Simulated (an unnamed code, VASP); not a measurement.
# CrSBr in two plane-wave programs

Aim: how closely do two programs agree when they are given the same cell, functional and k mesh?

Main program and level: unnamed code; plane waves, with VASP 6.6.1 beside it; relaxation of cell and atoms at r2SCAN.

### Step 1. The starting structure

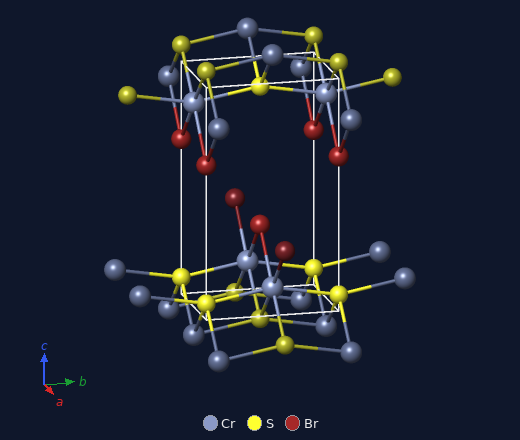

Start, viewed slightly off an axis; chromium light blue, sulfur yellow, bromine red. Some periodic images of atoms are drawn too.

### Step 2. VASP: relaxation of cell and atoms, r2SCAN

The relaxed volume is the usual yardstick between codes: its relative difference is about their pressure difference at one cell divided by the bulk modulus.

Lines of VASP's logs that name or quote its potential files are left out.

File INCAR:

```
SYSTEM = CrSBr
PREC = Accurate
ENCUT = 520
EDIFF = 1E-06
NELM = 100
ISMEAR = -1
SIGMA = 0.05
LREAL = .FALSE.
ALGO = Normal
METAGGA = R2SCAN
LASPH = .TRUE.
NBANDS = 38
ISPIN = 2
MAGMOM = 3.12 3.12 -0.17 -0.17 -0.04 -0.04
LMAXMIX = 4
LORBIT = 11
LWAVE = .FALSE.
LCHARG = .FALSE.
KPAR = 8
IBRION = 2
NSW = 60
ISIF = 3
EDIFFG = -0.01
```

File POSCAR:

```
CrSBr
1.0
    3.5404561400      0.0000000000      0.0000000000
    0.0000000000      4.7554718500      0.0000000000
    0.0000000000      0.0000000000      8.3940423500
Cr S Br
2 2 2
Direct
    0.5000000000      0.0000000000      0.8787434000
    0.0000000000      0.5000000000      0.1212566000
    0.5000000000      0.5000000000      0.9295014300
    0.0000000000      0.0000000000      0.0704985700
    0.0000000000      0.0000000000      0.6659578600
    0.5000000000      0.5000000000      0.3340421400
```

File KPOINTS:

```
Automatic mesh
0
Gamma
6 5 3
0 0 0
```

Potentials, in the order of the species: Cr_pv, S and Br (PBE family, release 64).

On the command line:

```sh
$ mpirun -np 8 vasp_std
```

Numbers of over 12 decimals in the logs are rounded to 6 here.

Output:

```text
[banner, memory and clock lines left out]
running    8 mpi-ranks, on    1 nodes
 distrk:  each k-point on    1 cores,    8 groups
 distr:  one band on    1 cores,    1 groups

 POSCAR found type information on POSCAR CrS Br
 POSCAR found :  3 types and       6 ions
|                                                                             |
|           W    W    AA    RRRRR   N    N  II  N    N   GGGG   !!!           |
|           W    W   A  A   R    R  NN   N  II  NN   N  G    G  !!!           |
|           W    W  A    A  R    R  N N  N  II  N N  N  G       !!!           |
|           W WW W  AAAAAA  RRRRR   N  N N  II  N  N N  G  GGG   !            |
|           WW  WW  A    A  R   R   N   NN  II  N   NN  G    G                |
|           W    W  A    A  R    R  N    N  II  N    N   GGGG   !!!           |
|                                                                             |
|     For optimal performance we recommend to set                             |
|       NCORE = 2 up to number-of-cores-per-socket                            |
|     NCORE specifies how many cores store one orbital (NPAR=cpu/NCORE).      |
|     This setting can greatly improve the performance of VASP for DFT.       |
|     The default, NCORE=1 might be grossly inefficient on modern             |
|     multi-core architectures or massively parallel machines. Do your        |
|     Unfortunately you need to use the default for GW and RPA                |
|     calculations (for HF NCORE is supported but not extensively tested      |
|     yet).                                                                   |
|                                                                             |

|                                                                             |
|               ----> ADVICE to this user running VASP <----                  |
|                                                                             |
|     You enforced a specific xc type in the INCAR file but a different       |
|     [... a line on the potential file left out ...]
|     I HOPE YOU KNOW WHAT YOU ARE DOING!                                     |
|                                                                             |

 LDA part: xc-table for (None), standard interpolation
 POSCAR, INCAR and KPOINTS ok, starting setup
 FFT: planning ... GRIDC
 FFT: planning ... GRID_SOFT
 FFT: planning ... GRID
 WAVECAR not read
 entering main loop
       N       E                     dE             d eps       ncg     rms          rms(c)
DAV:   1     0.422477222925E+03    0.42248E+03   -0.25133E+04  3936   0.124E+03
DAV:   2    -0.499505810558E+02   -0.47243E+03   -0.44860E+03  3938   0.336E+02
DAV:   3    -0.911098436232E+02   -0.41159E+02   -0.40429E+02  4406   0.102E+02
DAV:   4    -0.921045530996E+02   -0.99471E+00   -0.99186E+00  4336   0.160E+01
DAV:   5    -0.921342535671E+02   -0.29700E-01   -0.29620E-01  5800   0.248E+00    0.209E+01
DAV:   6    -0.797571671690E+02    0.12377E+02   -0.42463E+01  4246   0.525E+01    0.191E+01
DAV:   7    -0.789325724590E+02    0.82459E+00   -0.76244E+00  4294   0.290E+01    0.875E+00
DAV:   8    -0.790473187095E+02   -0.11475E+00   -0.70494E-01  4444   0.397E+00    0.487E+00
DAV:   9    -0.790817052095E+02   -0.34387E-01   -0.12928E-01  4540   0.242E+00    0.172E+00
DAV:  10    -0.790876010663E+02   -0.58959E-02   -0.33947E-02  4162   0.146E+00    0.908E-01
DAV:  11    -0.790871559665E+02    0.44510E-03   -0.36436E-03  4504   0.485E-01    0.594E-01
DAV:  12    -0.790872244008E+02   -0.68434E-04   -0.53984E-04  4428   0.167E-01    0.335E-01
DAV:  13    -0.790870206312E+02    0.20377E-03   -0.22401E-04  4442   0.109E-01    0.110E-01
DAV:  14    -0.790869961965E+02    0.24435E-04   -0.34884E-05  4556   0.508E-02    0.676E-02
DAV:  15    -0.790870310241E+02   -0.34828E-04   -0.20385E-05  4256   0.229E-02    0.254E-02
DAV:  16    -0.790870216274E+02    0.93967E-05   -0.46168E-06  4072   0.155E-02    0.100E-02
DAV:  17    -0.790870276521E+02   -0.60247E-05   -0.65201E-07  2454   0.534E-03    0.398E-03
DAV:  18    -0.790870293586E+02   -0.17065E-05   -0.19314E-07  2244   0.261E-03    0.165E-03
DAV:  19    -0.790870302416E+02   -0.88297E-06   -0.53854E-08  2214   0.142E-03
   1 F= -.79087030E+02 E0= -.79087027E+02  d E =-.790870E+02  mag=     6.0000
 curvature:   0.00 expect dE= 0.000E+00 dE for cont linesearch  0.000E+00
 trial: gam= 0.00000 g(F)=  0.571E-05 g(S)=  0.982E-04 ort = 0.000E+00 (trialstep = 0.100E+01)
 search vector abs. value=  0.104E-03
 bond charge predicted
       N       E                     dE             d eps       ncg     rms          rms(c)
DAV:   1    -0.790880541567E+02   -0.10248E-02   -0.21187E-02  3836   0.137E+00    0.313E-01
DAV:   2    -0.790874780286E+02    0.57613E-03   -0.40716E-03  4036   0.743E-01    0.242E-01
DAV:   3    -0.790870353927E+02    0.44264E-03   -0.39335E-04  4024   0.253E-01    0.649E-02
DAV:   4    -0.790870350525E+02    0.34022E-06   -0.15861E-04  4236   0.511E-02    0.379E-02
DAV:   5    -0.790870129485E+02    0.22104E-04   -0.25976E-05  4122   0.478E-02    0.330E-02
DAV:   6    -0.790870253817E+02   -0.12433E-04   -0.13184E-06  3244   0.887E-03    0.197E-02
DAV:   7    -0.790870255021E+02   -0.12039E-06   -0.25675E-06  3558   0.827E-03
   2 F= -.79087026E+02 E0= -.79087023E+02  d E =0.473950E-05  mag=     6.0000
 trial-energy change:    0.000005  1 .order   -0.000039   -0.000104    0.000026
 step:   0.7997(harm=  0.7997)  dis= 0.00023  next Energy=   -79.087072 (dE=-0.415E-04)
 bond charge predicted
       N       E                     dE             d eps       ncg     rms          rms(c)
DAV:   1    -0.790870773807E+02   -0.51999E-04   -0.87152E-04  3888   0.277E-01    0.649E-02
DAV:   2    -0.790870131789E+02    0.64202E-04   -0.16941E-04  4012   0.152E-01    0.496E-02
DAV:   3    -0.790870486736E+02   -0.35495E-04   -0.16491E-05  4006   0.520E-02    0.131E-02
DAV:   4    -0.790870402859E+02    0.83876E-05   -0.63461E-06  4188   0.104E-02    0.739E-03
DAV:   5    -0.790870424606E+02   -0.21746E-05   -0.10438E-06  2536   0.986E-03    0.588E-03
DAV:   6    -0.790870397445E+02    0.27160E-05   -0.10420E-07  1992   0.217E-03    0.376E-03
DAV:   7    -0.790870391971E+02    0.54741E-06   -0.72942E-08  2004   0.159E-03
   3 F= -.79087039E+02 E0= -.79087036E+02  d E =-.895555E-05  mag=     6.0000
 curvature:  -0.40 expect dE=-0.777E-05 dE for cont linesearch -0.930E-06
 trial: gam= 0.00000 g(F)=  0.103E-04 g(S)=  0.915E-05 ort =-0.155E-04 (trialstep = 0.960E+00)
 search vector abs. value=  0.194E-04
 reached required accuracy - stopping structural energy minimisation
```

OUTCAR, selected parts (step 2):

```text
ion  position               nearest neighbor table
   1  0.500  0.000  0.879-   4 2.39   4 2.39   3 2.42   3 2.42   5 2.51   5 2.51
   2  0.000  0.500  0.121-   3 2.39   3 2.39   4 2.42   4 2.42   6 2.51   6 2.51
   3  0.500  0.500  0.930-   2 2.39   2 2.39   1 2.42   1 2.42
   4  0.000  0.000  0.070-   1 2.39   1 2.39   2 2.42   2 2.42
   5  0.000  0.000  0.666-   1 2.51   1 2.51
   6  0.500  0.500  0.334-   2 2.51   2 2.51

  LATTYP: Found a simple orthorhombic cell.
 ALAT       =     3.5404561400
 B/A-ratio  =     1.3431805570
 C/A-ratio  =     2.3708929070

 Subroutine GETGRP returns: Found  8 space group operations
 (whereof  4 operations were pure point group operations)

The static configuration has the point symmetry C_2v.
 The point group associated with its full space group is D_2h.

 Found     24 irreducible k-points:

   k-points           NKPTS =     24   k-points in BZ     NKDIM =     24   number of bands    NBANDS=     38

   dimension x,y,z NGX =    28 NGY =   36 NGZ =   64
   dimension x,y,z NGXF=    56 NGYF=   72 NGZF=  128

   ENCUT  =  520.0 eV  38.22 Ry    6.18 a.u.   6.58  8.84 15.61*2*pi/ulx,y,z

   NELECT =      50.0000    total number of electrons

 k-points in reciprocal lattice and weights: Automatic mesh
   0.00000000  0.00000000  0.00000000       0.011
   0.16666667  0.00000000  0.00000000       0.022
   0.33333333  0.00000000  0.00000000       0.022
   0.50000000  0.00000000  0.00000000       0.011
   0.00000000  0.20000000  0.00000000       0.022
   0.16666667  0.20000000  0.00000000       0.044
   0.33333333  0.20000000  0.00000000       0.044
   0.50000000  0.20000000  0.00000000       0.022
   0.00000000  0.40000000  0.00000000       0.022
[...]
0.33333333  0.40000000  0.33333333       0.089
   0.50000000  0.40000000  0.33333333       0.044

 average (electrostatic) potential at core
       1 -78.5505       2 -78.5505       3 -91.4749       4 -91.4749       5 -67.2275
       6 -67.2275

 E-fermi :   2.8086

 spin component 1
 k-point     1 :       0.0000    0.0000    0.0000
  band No.  band energies     occupation
    ...
     24       1.2204      1.00000
     25       1.5935      1.00000
     26       1.9681      1.00000
     27       2.1629      1.00000
     28       2.2776      0.99998
     29       3.4111      0.00001
     30       3.4157      0.00001
     31       4.1352      0.00000
     32       4.1352      0.00000
     33       4.7485      0.00000
    ...

 k-point     2 :       0.1667    0.0000    0.0000
  band No.  band energies     occupation
    ...
     24       1.1184      1.00000
     25       1.7064      1.00000
     26       1.7638      1.00000
     27       2.0640      1.00000
     28       2.2796      0.99997
     29       3.4170      0.00001
     30       3.4495      0.00000
     31       4.1347      0.00000
     32       4.1389      0.00000
     33       4.3629      0.00000
    ...

 k-point     3 :       0.3333    0.0000    0.0000
  band No.  band energies     occupation
    ...
     24       1.3453      1.00000
     25       1.5237      1.00000
     26       1.5934      1.00000
     27       1.7612      1.00000
     28       2.1639      1.00000
     29       3.3485      0.00002
     30       3.3827      0.00001
     31       4.1340      0.00000
     32       4.1370      0.00000
     33       4.3981      0.00000
    ...

 k-point     4 :       0.5000    0.0000    0.0000
  band No.  band energies     occupation
    ...
     24       1.2319      1.00000
     25       1.2638      1.00000
     26       1.2638      1.00000
     27       1.8221      1.00000
     28       1.8221      1.00000
     29       3.3227      0.00003
     30       3.3227      0.00003
     31       4.1318      0.00000
     32       4.1318      0.00000
     33       4.7374      0.00000
    ...

 k-point     5 :       0.0000    0.2000    0.0000
  band No.  band energies     occupation
    ...
     24       1.1991      1.00000
     25       1.6716      1.00000
     26       1.7313      1.00000
     27       1.8008      1.00000
     28       2.0007      1.00000
     29       3.9767      0.00000
     30       4.1362      0.00000
     31       4.1370      0.00000
     32       4.6618      0.00000
     33       4.8049      0.00000
    ...

 k-point     6 :       0.1667    0.2000    0.0000
  band No.  band energies     occupation
    ...
     24       1.2832      1.00000
     25       1.6156      1.00000
     26       1.6696      1.00000
     27       1.8762      1.00000
     28       1.9191      1.00000
     29       3.9579      0.00000
     30       4.1370      0.00000
     31       4.1375      0.00000
     32       4.4261      0.00000
     33       4.5073      0.00000
    ...

  Total        0.0327508     -0.0001419      0.0080468      0.0000000      0.0000000      0.0000000
  in kB        0.3717249     -0.0016105      0.0913321      0.0000000      0.0000000      0.0000000
  external PRESSURE =       0.1538155 kB  Pullay stress =       0.0000000 kB

  energy-cutoff  :      520.00
  volume of cell :      141.16
      direct lattice vectors                 reciprocal lattice vectors
     3.539614533  0.000000000  0.000000000     0.282516639  0.000000000  0.000000000
     0.000000000  4.753074442  0.000000000     0.000000000  0.210390141  0.000000000
     0.000000000  0.000000000  8.390344369     0.000000000  0.000000000  0.119184619

 POSITION                                       TOTAL-FORCE (eV/Angst)
 -----------------------------------------------------------------------------------
      1.76981      0.00000      7.37273         0.000000      0.000000     -0.004400
      0.00000      2.37654      1.01762         0.000000      0.000000      0.004400
      1.76981      2.37654      7.79888         0.000000      0.000000     -0.004977
      0.00000      0.00000      0.59146         0.000000      0.000000      0.004977
      0.00000      0.00000      5.58779         0.000000      0.000000     -0.007897
      1.76981      2.37654      2.80255         0.000000      0.000000      0.007897
 -----------------------------------------------------------------------------------
    total drift:                                0.000000     -0.000000      0.000000

  FREE ENERGIE OF THE ION-ELECTRON SYSTEM (eV)
  ---------------------------------------------------
  free  energy   TOTEN  =       -79.0870391971 eV

  energy  without entropy=      -79.0870332787  energy(sigma->0) =      -79.08703624

 reached required accuracy - stopping structural energy minimisation

 total charge
# of ion       s       p       d       tot
------------------------------------------
    1        0.407   6.262   4.011  10.680
    2        0.407   6.262   4.011  10.680
    3        1.322   2.450   0.000   3.772
    4        1.322   2.450   0.000   3.772
    5        1.609   3.288   0.020   4.918
    6        1.609   3.288   0.020   4.918
--------------------------------------------------
tot          6.676  23.999   8.063  38.738

 magnetization (x)
# of ion       s       p       d       tot
------------------------------------------
    1        0.071   0.039   2.917   3.027
    2        0.071   0.039   2.917   3.027
    3       -0.010  -0.134   0.000  -0.143
    4       -0.010  -0.134   0.000  -0.143
    5        0.001  -0.015   0.005  -0.009
    6        0.001  -0.015   0.005  -0.009
--------------------------------------------------
tot          0.126  -0.219   5.844   5.752

[... 6 further parts left out ...]
```

(Part 1 of 2 ends here.)

[Lines on the potential files, build, host, timing and source positions are cut from VASP's logs without a mark.]

[Logs are printed without paths, hosts, clocks, repeated set-up lines and the standing remarks that a program may print on its own settings, such as how far it seeks lower states.]

[Hosts, paths, dates, database ids (printed as entryN), source tags and the programs' standing remarks are cut or masked in the printed files.]
